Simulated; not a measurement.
# BaTe: valence-band photoemission, part 3 of 3

What would valence photoemission of BaTe look like, and what sets its shape?

DFT, PBEsol, plane-wave PAW, default files, scalar-relativistic (the session's first sound run).

So far. Step 2 (Self-consistent run, DOS and bands): At this level the gap is 1.34 eV on the path. Step 5 (With RPBE): At this level the gap is 1.54 eV on the path.

The database entry behind the starting cell differs from later determinations by our own check (about 2.5 % short), so it need not match the best structure at ambient conditions.

### 6. With r²SCAN

This step: DFT, r2SCAN, plane-wave PAW, default files, scalar-relativistic.

The run is repeated with r²SCAN on the same cell, to see how much the levels hang on the functional.

File input.yaml:

```yaml
crystal:
  lattice:
    - [0.0, 3.41, 3.41]
    - [3.41, 0.0, 3.41]
    - [3.41, 3.41, 0.0]
  atoms:
    - { symbol: Ba, position: [0.0, 0.0, 0.0] }
    - { symbol: Te, position: [0.5, 0.5, 0.5] }
kpoints:
  mp_grid: { grid: [8, 8, 8] }
  band_path:
    path:
      - [[0.0, 0.0, 0.0], [0.5, 0.0, 0.5], [0.625, 0.25, 0.625]]
      - [[0.375, 0.375, 0.75], [0.0, 0.0, 0.0], [0.5, 0.5, 0.5], [0.5, 0.25, 0.75], [0.5, 0.0, 0.5]]
    npoints: 15
scf:
  occupations: { method: fermi_dirac, width: 0.02 }
  n_extra_bands: 8
hamiltonian:
  xc: r2scan
  pseudopotentials: { kind: paw }
output:
  forces: true
  stress: true
  dos:
    projected: true
    de: 0.05
    e_range: [-30, 12]
    nscf_kmesh: { grid: [12, 12, 12] }
  fatbands: true
```

Command:

```sh
dft run input.yaml --threads 2 --pin off --max-ram 4096MiB --backend cpu --events-out ev --progress --plain --runs-dir out
```

Numbers of over 12 decimals in the logs are rounded to 6 here.

The log of the run:

```text
[...]
Crystal: 2 atoms, lattice volume = 79.304 Å³
Basis set: ecut = 500 eV, 1989 PW (Γ), exchange–correlation on 144×144×144 points (64 copies of the dense FFT grid, shifted against one another)
Bands: 21, of which v1, the nominal top of the filled ones, is band 13 counted from 1 (12 counted from 0)
Symmetry: 48 space group operations
[...]
k-points: 29 of 512
[...]
SCF iter   1: F=—  HF=-12963.373227 eV  |F-HF|=—  |Δ(HF+E_count)|=         —  Δρ=3.18e-3  dr2=1.21e-2  dr2_τ=3.29e-3  ethr=1.77e-3  ⟨swp⟩=10.4  Hψ=4234  notcnv=0  defer=3
[...]
SCF iter   6: F=-12963.424568 eV  HF=-12963.424568 eV  |F-HF|=4.85e-9  |Δ(HF+E_count)|=   1.97e-7  Δρ=3.21e-6  dr2=6.18e-9  dr2_τ=7.53e-10  ethr=3.85e-10  ⟨swp⟩=12.0  Hψ=3903  notcnv=0
SCF 1 converged in 6 iterations: F = -12963.424568 eV  dr2 = 6.18e-9
[...]
SCF converged after 6 iterations
Free energy (F): -12963.424568 eV
[...]
Internal energy: -12963.424568 eV  (E = F + TS)
E sigma→0 (E₀):  -12963.424568 eV
Fermi energy:    7.907871 eV
[...]
--- Stress (GPa, compression-positive) ---
        4.046660      -0.000000       0.000000
       -0.000000       4.046660       0.000000
        0.000000      -0.000000       4.046660
  P = ⅓ Tr σ = 4.0467 GPa (40.467 kbar)
--- Band table (eV; the first three rows and the last of 29) ---
  k-point 0: bands = [... 9 lower, -2.9182, 7.0178, 7.0178, 7.0178, 10.3931, 10.3931, 10.3931, 11.0509, ... 4 higher]
  k-point 1: bands = [... 9 lower, -2.7466, 6.5144, 6.7684, 6.7684, 10.4352, 10.6060, 10.6060, 11.6362, ... 4 higher]
  k-point 2: bands = [... 9 lower, -2.3714, 5.6194, 6.2976, 6.2976, 10.6125, 11.1794, 11.1794, 12.8222, ... 4 higher]
  k-point 28: bands = [... 9 lower, -2.3738, 5.6597, 6.1073, 6.1073, 10.9816, 10.9816, 12.7649, 13.1369, ... 4 higher]
```

Elapsed: 11 s, on 2 threads of Arm Neoverse V2, shared host; peak memory 0.58 GiB; 21 s of CPU time.

This step gave:

- free energy: -12963.4246 eV
- Fermi energy: 7.908 eV
- pressure: 4.047 GPa
- gap on the k-mesh: 1.780 eV
- share of occupied states in no projected shell: 0.0165 of the occupied states in the window
- gap on the path: 1.780 eV
- least direct gap on the path: 2.126 eV

Electronic bands along the path, in eV, zero at the valence-band maximum; v1 is the highest filled band, c1 the lowest empty one:

```csv
point,v4,v3,v2,v1,c1,c2,c3,c4
Γ,-9.94,0.00,0.00,0.00,3.38,3.38,3.38,4.03
X,-9.71,-1.08,-0.35,-0.35,1.78,5.15,5.84,6.64
U,-9.41,-1.29,-1.02,-0.80,2.94,5.67,5.89,6.16
jump to K,-9.41,-1.29,-1.02,-0.80,2.94,5.67,5.89,6.16
Γ,-9.94,0.00,0.00,0.00,3.38,3.38,3.38,4.03
L,-8.90,-2.36,-1.22,-1.22,4.69,5.55,5.67,5.67
W,-9.39,-1.36,-0.91,-0.91,3.96,3.96,5.75,6.12
X,-9.71,-1.08,-0.35,-0.35,1.78,5.15,5.84,6.64
```

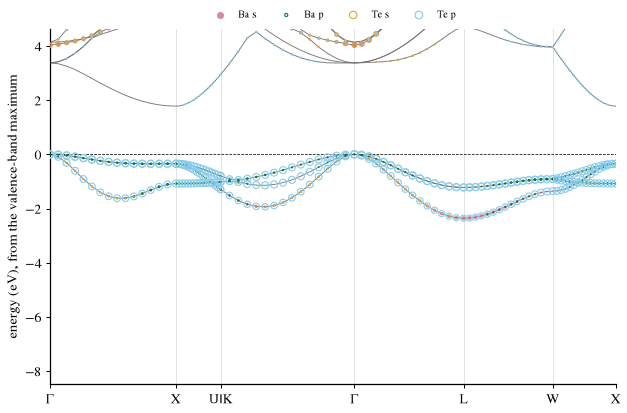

Electronic bands along the path; dots are coloured as in the legend, and their area grows with the weight.

The DOS has structure finer than the step of the table below, so its rows give means over 2.5 eV, whole bins alone (the curve runs from -28.9 to 7.77 eV). Peaks (eV: height): total -27.43: 20, -12.63: 7.24, -12.33: 22.0, -1.03: 7.87; Ba 5p -12.33: 21.4; Te 5p -1.63: 2.21, -1.03: 7.28; Te 5s -12.73: 0.598, -9.33: 3.58; Ba 6s -9.43: 0.294, -1.83: 0.422, 5.97: 0.626, 6.37: 0.407.

Table of DOS by E, zero at the valence-band maximum; means over each step; values in states/eV/cell:

| E (eV) | total | Ba 5p | Te 5p | Te 5s | Ba 6s | Ba 6p | Ba 5s |
| --- | --- | --- | --- | --- | --- | --- | --- |
| -27.5 | 0.800 | 0 | 0.0129 | 6.8e-4 | 0.00527 | 0 | 0.781 |
| -25.0 | 0 | 0 | 0 | 0 | 0 | 0 | 0 |
| -22.5 | 0 | 0 | 0 | 0 | 0 | 0 | 0 |
| -20.0 | 0 | 0 | 0 | 0 | 0 | 0 | 0 |
| -17.5 | 0 | 0 | 0 | 0 | 0 | 0 | 0 |
| -15.0 | 0 | 0 | 0 | 0 | 0 | 0 | 0 |
| -12.5 | 2.40 | 2.26 | 0.0471 | 0.0693 | 0.0204 | 0 | 0 |
| -10.0 | 0.800 | 0 | 0.00137 | 0.657 | 0.0543 | 0.0836 | 0 |
| -7.5 | 0 | 0 | 0 | 0 | 0 | 0 | 0 |
| -5.0 | 0 | 0 | 0 | 0 | 0 | 0 | 0 |
| -2.5 | 0.705 | 0 | 0.561 | 0.00699 | 0.107 | 0.0110 | 0 |
| 0.0 | 1.69 | 0 | 1.56 | 0.00205 | 0.00959 | 0.0374 | 0 |
| 2.5 | 0.584 | 0 | 0.0106 | 9.1e-4 | 0.00363 | 2.7e-4 | 0 |
| 5.0 | 2.70 | 0 | 0.0651 | 0.0404 | 0.241 | 0.00280 | 0 |

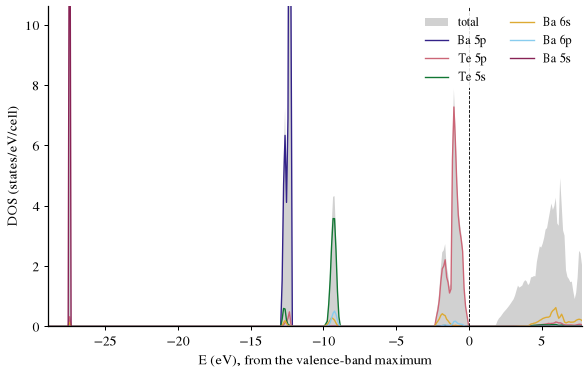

DOS, plotted against E. The peaks of deep states run off the scale.

Maxima picked by a test of local sharpness, so broad peaks and shoulders can be missing; peaks within 0.45 eV of a curve's cut are left out. Valence peaks, by row:

```
photon energy (eV)  binding energy (eV)  height (% of the maximum within 13 eV)  main shell  its share (%)
              21.2               0.9592                                     100       Te 5p          99.84
              40.8                27.46                                   4.011       Ba 5s          93.36
              40.8                12.36                                     100       Ba 5p          99.05
              40.8               0.9592                                   19.79       Te 5p          99.55
              1487                27.46                                   45.09       Ba 5s          99.16
              1487                12.36                                     100       Ba 5p          98.04
              1487                9.309                                   17.74       Te 5s          97.09
              1487               0.9592                                   26.26       Te 5p           99.3
              2150                27.46                                   46.78       Ba 5s           99.2
              2150                12.36                                     100       Ba 5p          98.02
              2150                9.309                                   18.38       Te 5s          97.16
              2150               0.9592                                   25.87       Te 5p          99.28
              5950                27.46                                   62.61       Ba 5s          99.41
              5950                12.36                                     100       Ba 5p          97.76
              5950                9.309                                   24.06       Te 5s          97.55
              5950               0.9592                                   24.13       Te 5p          99.07
```

Spectra as before, but with a recipe of its own (widths, and in some runs the light), which changes peak heights and what is resolved: Gaussian 0.45 eV, Lorentzian 0.1 eV plus 0 times the binding energy, linear light, analyser at 54.7°, Fermi edge at 300 K; some photon energies differ too.

The two runs compared:

| quantity | this run | base run | difference |
| --- | --- | --- | --- |
| gap on the path (eV) | 1.7801 | 1.3396 | 0.441 |
| least direct gap on the path (eV) | 2.1256 | 1.6854 | 0.440 |
| gap on the k-mesh (eV) | 1.7801 | 1.3396 | 0.441 |

The two runs differ clearly in the gap on the k-mesh: 1.78 eV against 1.34 eV.

At this level the gap is 1.78 eV on the path.

### 7. Other settings

This step: DFT, PBEsol, plane-wave PAW, default files, scalar-relativistic; changed: crystal.symmetry = {"detect": false}, hamiltonian.pseudopotentials = {"kind": "paw", "source": "dft"}, scf.mixing.algorithm = "anderson", scf.mixing.beta = 0.3, scf.mixing.ndim = 2.

Other settings are tried.

File input.yaml:

```yaml
crystal:
  lattice:
    - [0.0, 3.41, 3.41]
    - [3.41, 0.0, 3.41]
    - [3.41, 3.41, 0.0]
  atoms:
    - { symbol: Ba, position: [0.0, 0.0, 0.0] }
    - { symbol: Te, position: [0.5, 0.5, 0.5] }
  symmetry: { detect: false }
kpoints:
  mp_grid: { grid: [8, 8, 8] }
scf:
  occupations: { method: fermi_dirac, width: 0.02 }
  n_extra_bands: 8
  mixing: { algorithm: anderson, beta: 0.3, ndim: 2 }
hamiltonian:
  xc: pbesol
  pseudopotentials: { kind: paw, source: dft }
output:
  forces: true
  stress: true
  dos:
    projected: true
    de: 0.05
    e_range: [-30, 12]
    nscf_kmesh: { grid: [12, 12, 12] }
```

The log of the run:

```text
scf.n_extra_bands = 8 over 13 filled bands (N_el = 26.0): the run solves 21 bands
Engine: dft, aarch64-unknown-linux-gnu
Pseudopotentials: kind: paw
Pseudopotential: Ba, paw, valence charge 10, recommended cutoff 300 eV (normal), Ba.paw
Pseudopotential: Te, paw, valence charge 16, recommended cutoff 640 eV (normal), Te.paw
Functional definition: PBEsol
  exchange = pbesol_x
  correlation = pbesol_c
Crystal: 2 atoms, lattice volume = 79.304 Å³
Basis set: ecut = 640 eV, 2891 PW (Γ), exchange–correlation on 80×80×80 points (8 copies of the dense FFT grid, shifted against one another)
Bands: 21, of which v1, the nominal top of the filled ones, is band 13 counted from 1 (12 counted from 0)
Symmetry: 1 space group operations
k-points: 260 of 512 (time reversal used)
Non-local potential: Ba, projectors of the file, l = 0: 3, l = 1: 2, l = 2: 2, l = 3: 2
Non-local potential: Te, projectors of the file, l = 0: 2, l = 1: 2, l = 2: 3, l = 3: 2
PAW form: soft (Blöchl's): semilocal exchange-correlation on the pseudo side does not see the compensation charge
PAW frozen core: Ba, regenerated for the run's functional, and the local potential with it (the file was generated under x = pbe(κ = 0.804, μ = 0.219515), c = pbe(β = 0.066725))
PAW frozen core: Te, regenerated for the run's functional, and the local potential with it (the file was generated under x = pbe(κ = 0.804, μ = 0.219515), c = pbe(β = 0.066725))
PAW one-centre angular grid: Ba, 194 points (default); XC on 64 Gauss nodes
PAW one-centre angular grid: Te, 590 points (default); XC on 64 Gauss nodes
Initial density: superposition of atomic densities (chi_scale 0.1, normalization cell, long waves kept (reshape's long-wave potential 0.00 eV rms))
Initial wavefunctions: pseudopotential atomic-orbital guess
Functional: x = pbesol(κ = 0.804, μ = 0.123457), c = pbesol(β = 0.046)
SCF iter   1: F=—  HF=-12755.860202 eV  |F-HF|=—  |Δ(HF+E_count)|=         —  Δρ=4.31e-2  dr2=1.08e0  ethr=3.10e-3  ⟨swp⟩=8.7  Hψ=37914  notcnv=0  defer=1
preconditioner: auto → Resta (q_TF=auto, 2.266 Å⁻¹)  ε∞=2.5  [insulator: Δε(μ)=0.749 eV  Ē_g=12.559 eV  σ=0.020 eV  W_gap=1.00  n_scr=14 (ndim 2)  ℏωp=15.6 eV  f_vac=0.001  D(μ)=0.00/eV (n_scr^D=0)  ε∞_Penn≈2.5]
SCF iter   2: F=—  HF=-12755.559602 eV  |F-HF|=—  |Δ(HF+E_count)|=   3.01e-1  Δρ=2.95e-2  dr2=4.34e-1  ethr=3.10e-3  ⟨swp⟩=2.1  Hψ=8826  notcnv=0  defer=672  κ⁻¹=1.0e0(r=1)
SCF iter   3: F=—  HF=-12755.391640 eV  |F-HF|=—  |Δ(HF+E_count)|=   1.68e-1  Δρ=8.06e-3  dr2=4.56e-2  ethr=1.67e-3  ⟨swp⟩=4.1  Hψ=10407  notcnv=0  defer=763  κ⁻¹=1.0e0(r=1)
SCF iter   4: F=—  HF=-12755.382562 eV  |F-HF|=—  |Δ(HF+E_count)|=   9.08e-3  Δρ=5.38e-3  dr2=2.33e-2  ethr=1.75e-4  ⟨swp⟩=2.0  Hψ=6212  notcnv=0  defer=772  κ⁻¹=1.0e0(r=1)
SCF iter   5: F=—  HF=-12755.378310 eV  |F-HF|=—  |Δ(HF+E_count)|=   4.25e-3  Δρ=1.60e-3  dr2=8.98e-4  ethr=8.97e-5  ⟨swp⟩=3.2  Hψ=9456  notcnv=0  defer=772  κ⁻¹=1.0e0(r=1)
SCF iter   6: F=—  HF=-12755.378383 eV  |F-HF|=—  |Δ(HF+E_count)|=   7.33e-5  Δρ=1.32e-3  dr2=4.49e-4  ethr=3.45e-6  ⟨swp⟩=2.4  Hψ=7981  notcnv=0  defer=772  κ⁻¹=1.0e0(r=1)
SCF iter   7: F=—  HF=-12755.378404 eV  |F-HF|=—  |Δ(HF+E_count)|=   2.05e-5  Δρ=7.73e-4  dr2=1.34e-4  ethr=1.73e-6  ⟨swp⟩=2.0  Hψ=6681  notcnv=0  defer=772  κ⁻¹=1.0e0(r=1)
SCF iter   8: F=—  HF=-12755.378380 eV  |F-HF|=—  |Δ(HF+E_count)|=   2.35e-5  Δρ=4.81e-4  dr2=6.38e-5  ethr=5.17e-7  ⟨swp⟩=1.5  Hψ=5624  notcnv=0  defer=772  κ⁻¹=1.0e0(r=1)
SCF iter   9: F=—  HF=-12755.378366 eV  |F-HF|=—  |Δ(HF+E_count)|=   1.37e-5  Δρ=1.82e-4  dr2=2.10e-5  ethr=2.45e-7  ⟨swp⟩=2.0  Hψ=6580  notcnv=0  defer=772  κ⁻¹=1.0e0(r=1)
SCF iter  10: F=—  HF=-12755.378362 eV  |F-HF|=—  |Δ(HF+E_count)|=   4.30e-6  Δρ=1.12e-4  dr2=1.11e-5  ethr=8.06e-8  ⟨swp⟩=1.0  Hψ=4693  notcnv=0  defer=772  κ⁻¹=1.0e0(r=1)
SCF iter  11: F=—  HF=-12755.378361 eV  |F-HF|=—  |Δ(HF+E_count)|=   1.48e-6  Δρ=8.03e-5  dr2=4.32e-6  ethr=4.28e-8  ⟨swp⟩=1.1  Hψ=4739  notcnv=0  defer=772  κ⁻¹=1.0e0(r=1)
SCF iter  12: F=—  HF=-12755.378361 eV  |F-HF|=—  |Δ(HF+E_count)|=   5.22e-7  Δρ=6.76e-5  dr2=2.30e-6  ethr=1.66e-8  ⟨swp⟩=1.1  Hψ=4731  notcnv=0  defer=772  κ⁻¹=1.0e0(r=1)
SCF iter  13: F=—  HF=-12755.378362 eV  |F-HF|=—  |Δ(HF+E_count)|=   7.36e-7  Δρ=4.64e-5  dr2=7.85e-7  ethr=8.86e-9  ⟨swp⟩=1.9  Hψ=5563  notcnv=0  defer=772  κ⁻¹=1.0e0(r=1)
SCF iter  14: F=—  HF=-12755.378362 eV  |F-HF|=—  |Δ(HF+E_count)|=   1.96e-7  Δρ=3.12e-5  dr2=3.71e-7  ethr=3.02e-9  ⟨swp⟩=1.1  Hψ=4810  notcnv=0  defer=772  κ⁻¹=1.0e0(r=1)
SCF iter  15: F=—  HF=-12755.378362 eV  |F-HF|=—  |Δ(HF+E_count)|=   1.09e-7  Δρ=1.49e-5  dr2=1.22e-7  ethr=1.43e-9  ⟨swp⟩=2.2  Hψ=5983  notcnv=0  defer=772  κ⁻¹=1.0e0(r=1)
SCF iter  16: F=-12755.378362 eV  HF=-12755.378362 eV  |F-HF|=1.24e-8  |Δ(HF+E_count)|=   1.61e-8  Δρ=9.65e-6  dr2=6.05e-8  ethr=3.85e-10  ⟨swp⟩=13.6  Hψ=35290  notcnv=0
SCF 1 converged in 16 iterations: F = -12755.378362 eV  dr2 = 6.05e-8
[...]
NSCF: frozen V_eff on 868 k-points
```

Wall time 1.8 min (2 threads); peak memory 1.4 GiB.

The run was cut off at the time limit after its SCF cycle had converged; no result of it is taken.

### 8. Other settings

This step: DFT, PBEsol, plane-wave PAW, default files, scalar-relativistic; changed: scf.mixing.preconditioner = "ldos", basis.ecutwfc = "250 eV", scf.mixing.algorithm = "msr1", scf.mixing.beta = 0.2.

Other settings are tried.

input.yaml, the sections that differ from step 7:

```yaml
crystal:
  lattice:
    - [0.0, 3.41, 3.41]
    - [3.41, 0.0, 3.41]
    - [3.41, 3.41, 0.0]
  atoms:
    - { symbol: Ba, position: [0.0, 0.0, 0.0] }
    - { symbol: Te, position: [0.5, 0.5, 0.5] }
scf:
  occupations: { method: fermi_dirac, width: 0.02 }
  n_extra_bands: 8
  mixing: { preconditioner: ldos, algorithm: msr1, beta: 0.2 }
hamiltonian:
  xc: pbesol
  pseudopotentials: { kind: paw }
basis:
  ecutwfc: "250 eV"
# kpoints, output: as in step 7
```

The log of the run:

```text
Warning: basis.ecutwfc = 250 eV is below the records' recommended 420 eV, and the density's cutoff is lower with it unless basis.ecutrho_ratio is high enough to keep the records' density cutoff: compare with a run at a higher cutoff
[...]
Crystal: 2 atoms, lattice volume = 79.304 Å³
Basis set: ecut = 250 eV, 725 PW (Γ), exchange–correlation on 50×50×50 points (8 copies of the dense FFT grid, shifted against one another)
Bands: 21, of which v1, the nominal top of the filled ones, is band 13 counted from 1 (12 counted from 0)
Symmetry: 48 space group operations
[...]
k-points: 29 of 512
[...]
SCF iter   1: F=—  HF=-12766.801520 eV  |F-HF|=—  |Δ(HF+E_count)|=         —  Δρ=8.53e-3  dr2=3.20e-2  ethr=1.77e-3  ⟨swp⟩=7.8  Hψ=3744  notcnv=0  defer=4
[...]
SCF iter   7: F=-12766.769033 eV  HF=-12766.769033 eV  |F-HF|=2.33e-9  |Δ(HF+E_count)|=   1.60e-7  Δρ=3.16e-6  dr2=6.30e-9  ethr=3.85e-10  ⟨swp⟩=9.3  Hψ=3212  notcnv=0
SCF 1 converged in 7 iterations: F = -12766.769033 eV  dr2 = 6.30e-9
[...]
SCF converged after 7 iterations
Free energy (F): -12766.769033 eV
[...]
Internal energy: -12766.769033 eV  (E = F + TS)
E sigma→0 (E₀):  -12766.769033 eV
Fermi energy:    7.775901 eV
[...]
--- Stress (GPa, compression-positive) ---
        1.960893      -0.000000      -0.000000
       -0.000000       1.960893      -0.000000
       -0.000000      -0.000000       1.960893
  P = ⅓ Tr σ = 1.9609 GPa (19.609 kbar)
--- Band table (eV; the first three rows and the last of 29) ---
  k-point 0: bands = [... 9 lower, -2.6377, 7.1052, 7.1052, 7.1052, 10.0089, 10.0089, 10.0089, 10.2321, ... 4 higher]
  k-point 1: bands = [... 9 lower, -2.4677, 6.5509, 6.8453, 6.8453, 10.0281, 10.2187, 10.2187, 10.9342, ... 4 higher]
  k-point 2: bands = [... 9 lower, -2.1034, 5.6286, 6.3668, 6.3668, 10.1801, 10.7752, 10.7752, 12.2654, ... 4 higher]
  k-point 28: bands = [... 9 lower, -2.1061, 5.7160, 6.1660, 6.1660, 10.5946, 10.5946, 12.1935, 12.5820, ... 4 higher]
```

Run time: 1.8 s. Hardware: 2 threads; peak memory 0.3 GiB; 3.4 s of CPU time.

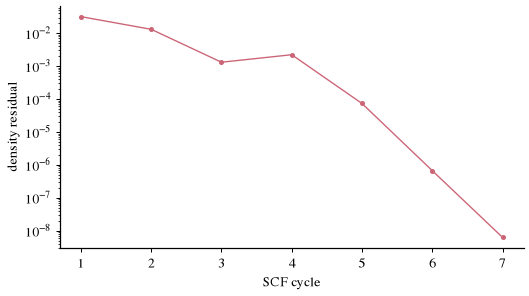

Residual by cycle in this run.

The run finished with changed settings (scf.mixing.preconditioner = "ldos", basis.ecutwfc = "250 eV", scf.mixing.algorithm = "msr1" and scf.mixing.beta = 0.2); it serves as a test.

The two runs compared:

| quantity | this run | sound run | difference |
| --- | --- | --- | --- |
| free energy (eV) | -12766.77 | -12767.68 | 0.916 |
| energy at zero smearing (eV) | -12766.77 | -12767.68 | 0.916 |
| Fermi energy (eV) | 7.7759 | 7.7715 | 0.00437 |
| pressure (GPa) | 1.9609 | 1.9095 | 0.0514 |
| gap on the k-mesh (eV) | 1.3414 | 1.3396 | 0.00182 |
| share of occupied states in no projected shell (of the occupied states in the window) | 0.0187 | 0.0189 | -2.0e-4 |

### 9. What came out

```
least gap on the mesh and the path                           : 1.34 eV
strongest listed peak within 13 eV of the zero, at 1486.7 eV : 12.0 eV binding, mostly Ba 5p
strongest listed peak within 13 eV of the zero, at 21.2 eV   : 1.0 eV binding, mostly Te 5p
PBEsol (6.2 s on 2 threads)                                  : gap 1.34 eV, highest Al Kα peak within 13 eV at 12.0 eV (Ba 5p)
spin–orbit (69 s on 2 threads)                               : gap 1.06 eV, highest Al Kα peak within 13 eV at 11.7 eV (Ba 5p)
HSE06 (23 s on 2 threads)                                    : gap 2.10 eV on a coarse mesh, an upper bound, highest Al Kα peak within 13 eV at 12.9 eV (Ba 5p)
RPBE (6.2 s on 2 threads)                                    : gap 1.54 eV, highest Al Kα peak within 13 eV at 12.1 eV (Ba 5p)
r²SCAN (11 s on 2 threads)                                   : gap 1.78 eV, highest Al Kα peak within 13 eV at 12.4 eV (Ba 5p)
```

In words: BaTe is an insulator or semiconductor at the base level (gap 1.34 eV), and its valence spectrum changes with photon energy as the shells' cross sections do. At 21.2 eV the valence spectrum has its highest listed peak within 10.4 eV at 1.0 eV (Te 5p). At 1486.7 eV the valence spectrum has its highest listed peaks within 13 eV at 1.0 eV (Te 5p) and 12.0 eV (Ba 5p). The shell named is the one with most of the intensity, cross sections included, not always the one with most states there. In the main run, from 1486.7 eV towards hard X-rays the Ba 5s share grows by 10 points, as its cross section falls more slowly with photon energy than those of the shells it gains on. With spin-orbit coupling on, the gap on the path moves from 1.34 to 1.06 eV. On its own mesh the hybrid gives a gap of 2.10 eV; that mesh may miss the band edges, so it is an upper bound and isn't set against the base run's. With RPBE, the gap on the path moves from 1.34 to 1.54 eV. With r²SCAN, the gap on the path moves from 1.34 to 1.78 eV. At 21.2 eV the area is led by Te 5p (99 %), at 9251.7 eV by Ba 5p (39 %), a shell that the model's window at 21.2 eV leaves out. Kohn–Sham levels aren't quasiparticle energies, so peak positions are approximate. Each run has its own recipe for the spectra (widths, photon energies, in some runs the light), so peak heights and places can differ between runs for that reason too. Semilocal Kohn–Sham gaps are too small as a rule.

[Logs are printed without paths, hosts, clocks, repeated set-up lines and the standing remarks that a program may print on its own settings, such as how far it seeks lower states.]

[Hosts, paths, dates, database ids (printed as entryN), source tags and the programs' standing remarks are cut or masked in the printed files.]

[Maps of the electrostatic potential energy from the program leave out the sawtooth potential of an applied field or a dipole correction, so their vacuum need not be flat; work functions include it.]

[Peak lists hold at most the 14 tallest peaks of each spectrum; further lines can be left out.]
